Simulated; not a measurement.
**H2O: geometry relaxation**

- system: H2O
- method: RKS PBE0-D4/def2-TZVP

Figures and captions count atoms from 1; the log counts them from 0 in places.

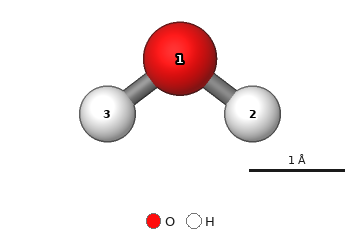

*The starting structure (ball-and-stick view, seen on its broad side; atoms are numbered from 1 in the order of the input).*

Bond lengths as drawn: H–O 0.96 Å.

**The input**
```yaml
crystal:
  periodic: [false, false, false]
  atoms:
    - {symbol: O, position_ang: [-0.087013, -0.260577, -1.514125]}
    - {symbol: H, position_ang: [-0.554431, 0.020063, -2.303432]}
    - {symbol: H, position_ang: [0.466525, 0.484337, -1.267515]}
basis:
  gaussian: {orbitals: def2-TZVP}
hamiltonian: {xc: pbe0, dispersion: d4}
relax: {f_tol: 0.005, max_steps: 200}
```

Hardware: 4 threads of Arm Neoverse V2, 23 GiB of memory available, shared host.

Run as:
```bash
dft run in.yaml --threads 4 --pin off --events-out ev --progress --plain --max-ram 9574MiB
```

**What the program printed**
```
Functional definition: PBE0
  name "PBE0"
  cite "Adamo & Barone, J. Chem. Phys. 110, 6158 (1999) doi:10.1063/1.478522"
  cite "Perdew, Burke & Ernzerhof, Phys. Rev. Lett. 77, 3865 (1996) doi:10.1103/PhysRevLett.77.3865"
  parent pbe
  parameter a = 0.25
  parameter kappa = 0.804
  parameter beta = 0.06672455060314922
  exchange = (1 - a)*pbe_x(kappa = kappa, mu = beta*pi^2/3) + a*exact_x
  correlation = pbe_c(beta = beta)
239 factors; their error is unknown
mean field evaluation 1: about -2074.4195 eV, gradient 5.0e1 eV
mean field evaluation 2: about -2069.6275 eV, gradient 7.2e1 eV
mean field evaluation 4: about -2078.3293 eV, gradient 1.6e-1 eV
mean field evaluation 8: about -2078.3329 eV, gradient 2.6e-1 eV
mean field -2078.33299022 eV, -76.3773286458 hartree, gradient 1.2e-5 eV, S^2 0.000000; 0 other end points of the search recorded, 0 dependent functions left out
the calculation of the forces begins
reference -2078.33300421 eV, -76.3773291601 hartree; 5, 5 occupied and 38, 38 virtual orbitals, 239 factors
relax step   1: F+E_penalty+E_count = -2078.33724475 eV  Δ(F+E_penalty+E_count) = +0.000e0 eV  max|allowed force component| = 3.644e-2 eV/Å  Δτ_max = 0.0000 Å  (22 SCF iters, accepted)
these checks for a lower state are left out or cut short: starts, cluster_reference, orbital_swaps, neighbouring_geometries, increment
239 factors; their error is unknown
mean field evaluation 16: about -2078.3294 eV, gradient 2.6e-1 eV
mean field -2078.33305624 eV, -76.3773310721 hartree, gradient 1.2e-5 eV, S^2 0.000000; 0 other end points of the search recorded, 0 dependent functions left out
the calculation of the forces begins
reference -2078.33307024 eV, -76.3773315864 hartree; 5, 5 occupied and 38, 38 virtual orbitals, 239 factors
relax step   2: F+E_penalty+E_count = -2078.33731074 eV  Δ(F+E_penalty+E_count) = -6.599e-5 eV  max|allowed force component| = 1.614e-2 eV/Å  Δτ_max = 0.0011 Å  (27 SCF iters, accepted)
these checks for a lower state are left out or cut short: starts, cluster_reference, orbital_swaps, neighbouring_geometries, increment
239 factors; their error is unknown
mean field -2078.33307677 eV, -76.3773318267 hartree, gradient 1.2e-5 eV, S^2 0.000000; 0 other end points of the search recorded, 0 dependent functions left out
the calculation of the forces begins
reference -2078.33309078 eV, -76.3773323413 hartree; 5, 5 occupied and 38, 38 virtual orbitals, 239 factors
relax step   3: F+E_penalty+E_count = -2078.33733235 eV  Δ(F+E_penalty+E_count) = -2.162e-5 eV  max|allowed force component| = 4.527e-3 eV/Å  Δτ_max = 0.0009 Å  (27 SCF iters, accepted)
239 factors; their error is unknown
mean field evaluation 32: about -2078.3295 eV, gradient 2.5e-1 eV
```

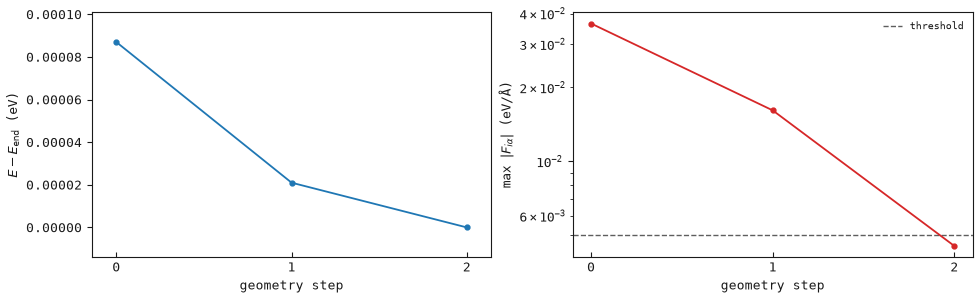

*Progress of the relaxation, step by step (the first geometry is step 0 here and step 1 in the log).*

The atoms keep their places after the best rigid fit (all moves are under 0.005 Å). Over 2 geometry steps the energy falls by next to nothing (0.0 eV). Largest force component: 0.036 eV/Å at the start, 0.0045 eV/Å at the end.

```
mean field -2078.33307677 eV, -76.3773318267 hartree, gradient 1.2e-5 eV, S^2 0.000000; 1 other end points of the search recorded, 0 dependent functions left out
the calculation of the forces begins
reference -2078.33309078 eV, -76.3773323413 hartree; 5, 5 occupied and 38, 38 virtual orbitals, 239 factors
Total energy: -2078.33734635 eV, -76.3774887309 hartree
Atom 0 at    -0.086866    -0.261595    -1.513282 Å, force    -0.001797    -0.004527     0.000547 eV/Å
Atom 1 at    -0.553300     0.021237    -2.302705 Å, force     0.000036     0.001154    -0.000691 eV/Å
Atom 2 at     0.465247     0.484182    -1.269084 Å, force     0.001761     0.003372     0.000144 eV/Å
Dipole moment:     0.031600     0.379316    -0.201054 e Å
```

**Trajectory as extended XYZ (Å, eV, eV/Å), 3 frames, from step=1 to step=3**
```
3
Properties=species:S:1:pos:R:3:forces:R:3 step=1 energy=-2078.33725
O    -0.0870   -0.2606   -1.5141    0.0266  -0.0026   0.0364
H    -0.5544    0.0201   -2.3034    0.0088   0.0249  -0.0043
H     0.4665    0.4843   -1.2675   -0.0355  -0.0222  -0.0321
3
Properties=species:S:1:pos:R:3:forces:R:3 step=2 energy=-2078.33731
O    -0.0869   -0.2610   -1.5137    0.0043  -0.0161   0.0159
H    -0.5539    0.0206   -2.3030    0.0041   0.0137  -0.0034
H     0.4658    0.4841   -1.2683   -0.0084   0.0024  -0.0125
3
Properties=species:S:1:pos:R:3:forces:R:3 step=3 energy=-2078.33733
O    -0.0869   -0.2616   -1.5133   -0.0018  -0.0045   0.0005
H    -0.5533    0.0212   -2.3027    0.0000   0.0012  -0.0007
H     0.4652    0.4842   -1.2691    0.0018   0.0034   0.0001
```

**Results in brief**

```tsv
quantity	value
outcome	converged
total energy	−2078.3373 eV
mean-field energy	−2078.3331 eV
dispersion energy	−0.0043 eV
SCF solution under orbital rotations	stable
largest force (length of the vector) at the end	0.005 eV/Å
dipole moment	2.07 D
peak memory	0.41 GiB
```

Timing: the PBE0-D4/def2-TZVP relaxation behind this (3 atoms in its input) took 0.4 s (wall time) on 4 threads of Arm Neoverse V2. The machine was shared with other jobs. The program was a development build.
